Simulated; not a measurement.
**C2H8Cl3Si2: geometry relaxation (part 1 of 2)**

C2H8Cl3Si2, multiplicity 2, computed with UKS PBE0-D4/def2-TZVP.

The geometry is a transition state displaced along its imaginary mode. The reaction was set up to form H1–Si5 and to break H1–Si2 (atoms counted from 1 in the order of the input); sticks are drawn by distance alone. Figures and captions count atoms from 1; the log counts them from 0 in places.

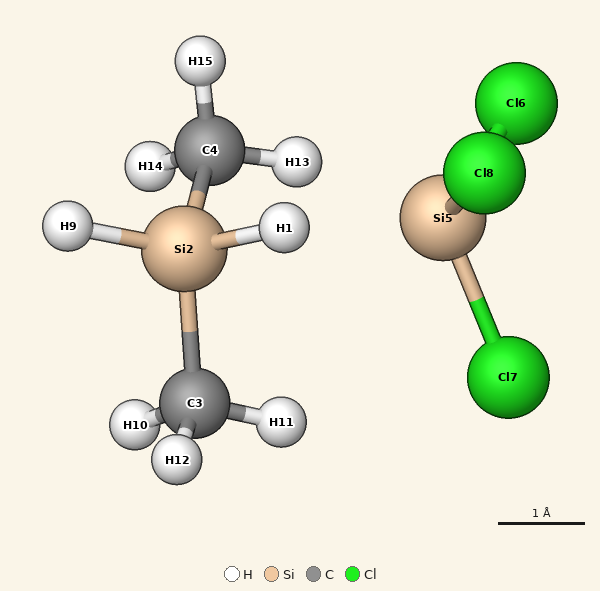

**Figure 1.** The starting structure (ball-and-stick view, seen at a tilt; atoms are numbered from 1 in the order of the input). Bond lengths as drawn: Cl–Si 2.06 Å, C–H 1.09 to 1.10 Å, C–Si 1.88 Å and H–Si 1.50 to 1.53 Å.

The input:
```yaml
crystal:
  periodic: [false, false, false]
  atoms:
    - {symbol: H, position_ang: [0.778849, -0.155370, 0.745669]}
    - {symbol: Si, position_ang: [-0.194729, -1.053116, -0.029121]}
    - {symbol: C, position_ang: [0.201333, -0.794418, -1.846709]}
    - {symbol: C, position_ang: [-1.909488, -0.423290, 0.404586]}
    - {symbol: Si, position_ang: [1.632992, 1.501584, 1.320369]}
    - {symbol: Cl, position_ang: [0.080373, 2.638907, 2.048423]}
    - {symbol: Cl, position_ang: [2.269807, 2.361264, -0.438425]}
    - {symbol: Cl, position_ang: [3.177595, 1.499820, 2.679236]}
    - {symbol: H, position_ang: [-0.101057, -2.517316, 0.299804]}
    - {symbol: H, position_ang: [-0.532574, -1.278608, -2.501612]}
    - {symbol: H, position_ang: [0.206417, 0.273563, -2.079396]}
    - {symbol: H, position_ang: [1.185490, -1.197422, -2.094193]}
    - {symbol: H, position_ang: [-1.964126, 0.655524, 0.238423]}
    - {symbol: H, position_ang: [-2.689693, -0.897757, -0.201759]}
    - {symbol: H, position_ang: [-2.141288, -0.613465, 1.454605]}
basis:
  gaussian: {orbitals: def2-TZVP}
magnetization: {spin_polarized: true, initial_magnetization: 1}
hamiltonian: {xc: pbe0, dispersion: d4}
relax: {f_tol: 0.005, max_steps: 200}
```

Run as:
```bash
dft run in.yaml --threads 4 --pin off --events-out ev --progress --plain --max-ram 66560MiB --backend cuda --devices 0, --max-vram 37GiB
```

Output:
```
Functional definition: PBE0
  name "PBE0"
  cite "Adamo & Barone, J. Chem. Phys. 110, 6158 (1999) doi:10.1063/1.478522"
  cite "Perdew, Burke & Ernzerhof, Phys. Rev. Lett. 77, 3865 (1996) doi:10.1103/PhysRevLett.77.3865"
  parent pbe
  parameter a = 0.25
  parameter kappa = 0.804
  parameter beta = 0.06672455060314922
  exchange = (1 - a)*pbe_x(kappa = kappa, mu = beta*pi^2/3) + a*exact_x
  correlation = pbe_c(beta = beta)
2052 factors; their error is unknown
mean field evaluation 1: about -55501.7497 eV, gradient 4.7e1 eV
mean field evaluation 2: about -55498.1797 eV, gradient 5.0e1 eV
mean field evaluation 4: about -55511.5702 eV, gradient 2.1e0 eV
mean field evaluation 8: about -55511.5947 eV, gradient 5.0e-2 eV
mean field evaluation 16: about -55511.7644 eV, gradient 1.8e-4 eV
mean field -55511.76442441 eV, -2040.0197153716 hartree, gradient 1.8e-5 eV, S^2 0.753938; 0 other end points of the search recorded, 0 dependent functions left out
the calculation of the forces begins
reference -55511.76446607 eV, -2040.0197169028 hartree; 50, 49 occupied and 245, 246 virtual orbitals, 2052 factors
relax step   1: F+E_penalty+E_count = -55512.19488062 eV  Δ(F+E_penalty+E_count) = +0.000e0 eV  max|allowed force component| = 9.183e-1 eV/Å  Δτ_max = 0.0000 Å  (32 SCF iters, accepted)
these checks for a lower state are left out or cut short: starts, cluster_reference, orbital_swaps, neighbouring_geometries, increment
2052 factors; their error is unknown
mean field -55511.88692956 eV, -2040.0242173529 hartree, gradient 2.2e-5 eV, S^2 0.753679; 0 other end points of the search recorded, 0 dependent functions left out
[... from here on the field's lines of each further geometry are left out, up to the last ...]
relax step   2: F+E_penalty+E_count = -55512.30148711 eV  Δ(F+E_penalty+E_count) = -1.066e-1 eV  max|allowed force component| = 2.598e-1 eV/Å  Δτ_max = 0.1925 Å  (33 SCF iters, accepted)
relax step   3: F+E_penalty+E_count = -55512.33556161 eV  Δ(F+E_penalty+E_count) = -3.407e-2 eV  max|allowed force component| = 4.021e-1 eV/Å  Δτ_max = 0.1862 Å  (33 SCF iters, accepted)
relax step   4: F+E_penalty+E_count = -55512.35600824 eV  Δ(F+E_penalty+E_count) = -2.045e-2 eV  max|allowed force component| = 4.270e-1 eV/Å  Δτ_max = 0.1966 Å  (33 SCF iters, accepted)
relax step   5: F+E_penalty+E_count = -55512.37234661 eV  Δ(F+E_penalty+E_count) = -1.634e-2 eV  max|allowed force component| = 3.876e-1 eV/Å  Δτ_max = 0.1541 Å  (33 SCF iters, accepted)
relax step   6: F+E_penalty+E_count = -55512.38235566 eV  Δ(F+E_penalty+E_count) = -1.001e-2 eV  max|allowed force component| = 2.067e-1 eV/Å  Δτ_max = 0.0397 Å  (33 SCF iters, accepted)
relax step   7: F+E_penalty+E_count = -55512.38973014 eV  Δ(F+E_penalty+E_count) = -7.374e-3 eV  max|allowed force component| = 6.800e-2 eV/Å  Δτ_max = 0.0578 Å  (33 SCF iters, accepted)
relax step   8: F+E_penalty+E_count = -55512.39517853 eV  Δ(F+E_penalty+E_count) = -5.448e-3 eV  max|allowed force component| = 5.932e-2 eV/Å  Δτ_max = 0.0862 Å  (32 SCF iters, accepted)
relax step   9: F+E_penalty+E_count = -55512.39955826 eV  Δ(F+E_penalty+E_count) = -4.380e-3 eV  max|allowed force component| = 1.548e-1 eV/Å  Δτ_max = 0.1952 Å  (33 SCF iters, accepted)
relax step  10: F+E_penalty+E_count = -55512.40164225 eV  Δ(F+E_penalty+E_count) = -2.084e-3 eV  max|allowed force component| = 3.486e-2 eV/Å  Δτ_max = 0.0415 Å  (33 SCF iters, accepted)
relax step  11: F+E_penalty+E_count = -55512.40016881 eV  Δ(F+E_penalty+E_count) = +1.473e-3 eV  max|allowed force component| = 8.795e-2 eV/Å  Δτ_max = 0.0180 Å  (33 SCF iters, rejected (line search))
relax step  12: F+E_penalty+E_count = -55512.40200615 eV  Δ(F+E_penalty+E_count) = -3.639e-4 eV  max|allowed force component| = 1.697e-2 eV/Å  Δτ_max = 0.0087 Å  (29 SCF iters, accepted)
relax step  13: F+E_penalty+E_count = -55512.40235174 eV  Δ(F+E_penalty+E_count) = -3.456e-4 eV  max|allowed force component| = 5.988e-3 eV/Å  Δτ_max = 0.0256 Å  (33 SCF iters, accepted)
relax step  14: F+E_penalty+E_count = -55512.40250982 eV  Δ(F+E_penalty+E_count) = -1.581e-4 eV  max|allowed force component| = 2.076e-2 eV/Å  Δτ_max = 0.0455 Å  (32 SCF iters, accepted)
relax step  15: F+E_penalty+E_count = -55512.40238493 eV  Δ(F+E_penalty+E_count) = +1.249e-4 eV  max|allowed force component| = 3.261e-2 eV/Å  Δτ_max = 0.0142 Å  (33 SCF iters, rejected (line search))
relax step  16: F+E_penalty+E_count = -55512.40257102 eV  Δ(F+E_penalty+E_count) = -6.120e-5 eV  max|allowed force component| = 6.012e-3 eV/Å  Δτ_max = 0.0070 Å  (27 SCF iters, accepted)
relax step  17: F+E_penalty+E_count = -55512.40261854 eV  Δ(F+E_penalty+E_count) = -4.752e-5 eV  max|allowed force component| = 2.564e-3 eV/Å  Δτ_max = 0.0132 Å  (35 SCF iters, accepted)
relax step  18: F+E_penalty+E_count = -55512.40269799 eV  Δ(F+E_penalty+E_count) = -7.945e-5 eV  max|allowed force component| = 1.024e-2 eV/Å  Δτ_max = 0.0357 Å  (34 SCF iters, accepted)
relax step  19: F+E_penalty+E_count = -55512.40270626 eV  Δ(F+E_penalty+E_count) = -8.269e-6 eV  max|allowed force component| = 6.373e-2 eV/Å  Δτ_max = 0.0872 Å  (33 SCF iters, accepted)
relax step  20: F+E_penalty+E_count = -55512.40289177 eV  Δ(F+E_penalty+E_count) = -1.855e-4 eV  max|allowed force component| = 3.439e-2 eV/Å  Δτ_max = 0.0228 Å  (33 SCF iters, accepted)
relax step  21: F+E_penalty+E_count = -55512.40307608 eV  Δ(F+E_penalty+E_count) = -1.843e-4 eV  max|allowed force component| = 2.518e-2 eV/Å  Δτ_max = 0.0227 Å  (33 SCF iters, accepted)
relax step  22: F+E_penalty+E_count = -55512.40364797 eV  Δ(F+E_penalty+E_count) = -5.719e-4 eV  max|allowed force component| = 6.561e-2 eV/Å  Δτ_max = 0.1349 Å  (33 SCF iters, accepted)
relax step  23: F+E_penalty+E_count = -55512.40385074 eV  Δ(F+E_penalty+E_count) = -2.028e-4 eV  max|allowed force component| = 1.049e-1 eV/Å  Δτ_max = 0.1048 Å  (34 SCF iters, accepted)
relax step  24: F+E_penalty+E_count = -55512.40429773 eV  Δ(F+E_penalty+E_count) = -4.470e-4 eV  max|allowed force component| = 1.404e-1 eV/Å  Δτ_max = 0.0562 Å  (33 SCF iters, accepted)
relax step  25: F+E_penalty+E_count = -55512.40521826 eV  Δ(F+E_penalty+E_count) = -9.205e-4 eV  max|allowed force component| = 8.264e-2 eV/Å  Δτ_max = 0.0304 Å  (33 SCF iters, accepted)
relax step  26: F+E_penalty+E_count = -55512.40636028 eV  Δ(F+E_penalty+E_count) = -1.142e-3 eV  max|allowed force component| = 3.928e-2 eV/Å  Δτ_max = 0.0607 Å  (32 SCF iters, accepted)
relax step  27: F+E_penalty+E_count = -55512.40757137 eV  Δ(F+E_penalty+E_count) = -1.211e-3 eV  max|allowed force component| = 8.935e-2 eV/Å  Δτ_max = 0.1122 Å  (34 SCF iters, accepted)
relax step  28: F+E_penalty+E_count = -55512.40808419 eV  Δ(F+E_penalty+E_count) = -5.128e-4 eV  max|allowed force component| = 1.839e-1 eV/Å  Δτ_max = 0.1481 Å  (33 SCF iters, accepted)
relax step  29: F+E_penalty+E_count = -55512.40984508 eV  Δ(F+E_penalty+E_count) = -1.761e-3 eV  max|allowed force component| = 1.060e-1 eV/Å  Δτ_max = 0.0119 Å  (29 SCF iters, accepted)
relax step  30: F+E_penalty+E_count = -55512.37295318 eV  Δ(F+E_penalty+E_count) = +3.689e-2 eV  max|allowed force component| = 5.101e-1 eV/Å  Δτ_max = 0.0634 Å  (34 SCF iters, rejected (line search))
relax step  31: F+E_penalty+E_count = -55512.41115244 eV  Δ(F+E_penalty+E_count) = -1.307e-3 eV  max|allowed force component| = 1.955e-2 eV/Å  Δτ_max = 0.0308 Å  (33 SCF iters, accepted)
relax step  32: F+E_penalty+E_count = -55512.41100586 eV  Δ(F+E_penalty+E_count) = +1.466e-4 eV  max|allowed force component| = 1.287e-1 eV/Å  Δτ_max = 0.0683 Å  (34 SCF iters, rejected (line search))
relax step  33: F+E_penalty+E_count = -55512.41184137 eV  Δ(F+E_penalty+E_count) = -6.889e-4 eV  max|allowed force component| = 2.018e-2 eV/Å  Δτ_max = 0.0325 Å  (34 SCF iters, accepted)
relax step  34: F+E_penalty+E_count = -55512.41270324 eV  Δ(F+E_penalty+E_count) = -8.619e-4 eV  max|allowed force component| = 2.638e-2 eV/Å  Δτ_max = 0.0488 Å  (32 SCF iters, accepted)
relax step  35: F+E_penalty+E_count = -55512.41389251 eV  Δ(F+E_penalty+E_count) = -1.189e-3 eV  max|allowed force component| = 5.359e-2 eV/Å  Δτ_max = 0.0731 Å  (34 SCF iters, accepted)
relax step  36: F+E_penalty+E_count = -55512.41511671 eV  Δ(F+E_penalty+E_count) = -1.224e-3 eV  max|allowed force component| = 9.445e-2 eV/Å  Δτ_max = 0.1111 Å  (34 SCF iters, accepted)
relax step  37: F+E_penalty+E_count = -55512.41563877 eV  Δ(F+E_penalty+E_count) = -5.221e-4 eV  max|allowed force component| = 8.883e-2 eV/Å  Δτ_max = 0.0414 Å  (34 SCF iters, accepted)
relax step  38: F+E_penalty+E_count = -55512.41641674 eV  Δ(F+E_penalty+E_count) = -7.780e-4 eV  max|allowed force component| = 6.375e-2 eV/Å  Δτ_max = 0.0581 Å  (33 SCF iters, accepted)
relax step  39: F+E_penalty+E_count = -55512.41663527 eV  Δ(F+E_penalty+E_count) = -2.185e-4 eV  max|allowed force component| = 3.965e-2 eV/Å  Δτ_max = 0.0375 Å  (33 SCF iters, accepted)
relax step  40: F+E_penalty+E_count = -55512.41699859 eV  Δ(F+E_penalty+E_count) = -3.633e-4 eV  max|allowed force component| = 2.351e-2 eV/Å  Δτ_max = 0.0171 Å  (33 SCF iters, accepted)
relax step  41: F+E_penalty+E_count = -55512.41704818 eV  Δ(F+E_penalty+E_count) = -4.958e-5 eV  max|allowed force component| = 1.053e-2 eV/Å  Δτ_max = 0.0052 Å  (27 SCF iters, accepted)
relax step  42: F+E_penalty+E_count = -55512.41705048 eV  Δ(F+E_penalty+E_count) = -2.303e-6 eV  max|allowed force component| = 1.348e-2 eV/Å  Δτ_max = 0.0108 Å  (28 SCF iters, accepted)
relax step  43: F+E_penalty+E_count = -55512.41705037 eV  Δ(F+E_penalty+E_count) = +1.075e-7 eV  max|allowed force component| = 1.567e-2 eV/Å  Δτ_max = 0.0158 Å  (35 SCF iters, rejected (line search))
the calculation of the forces begins
reference -55511.98549688 eV, -2040.0278396351 hartree; 50, 49 occupied and 245, 246 virtual orbitals, 2052 factors
relax step  44: F+E_penalty+E_count = -55512.41708824 eV  Δ(F+E_penalty+E_count) = -3.776e-5 eV  max|allowed force component| = 2.459e-3 eV/Å  Δτ_max = 0.0075 Å  (27 SCF iters, accepted)
2052 factors; their error is unknown
mean field evaluation 320: about -55511.7959 eV, gradient 1.9e0 eV
```

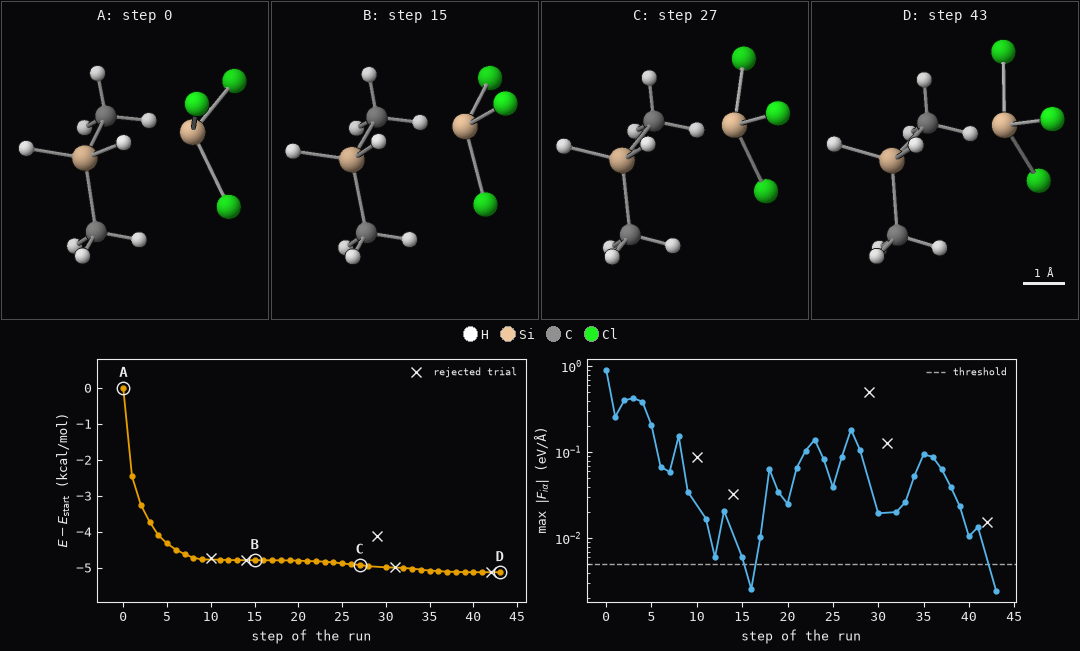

**Figure 2.** Frames of the relaxation (ball-and-stick view, seen at a tilt) above the curves, on which the letters mark them (the first geometry is step 0 here and step 1 in the log).

Timing: the PBE0-D4/def2-TZVP run behind this (15 atoms in its input) took 82 s (wall time) on one NVIDIA H100 GPU, with 4 threads of AMD EPYC 7R13. The host and GPU were shared, so the time is rough. The program was a development build.
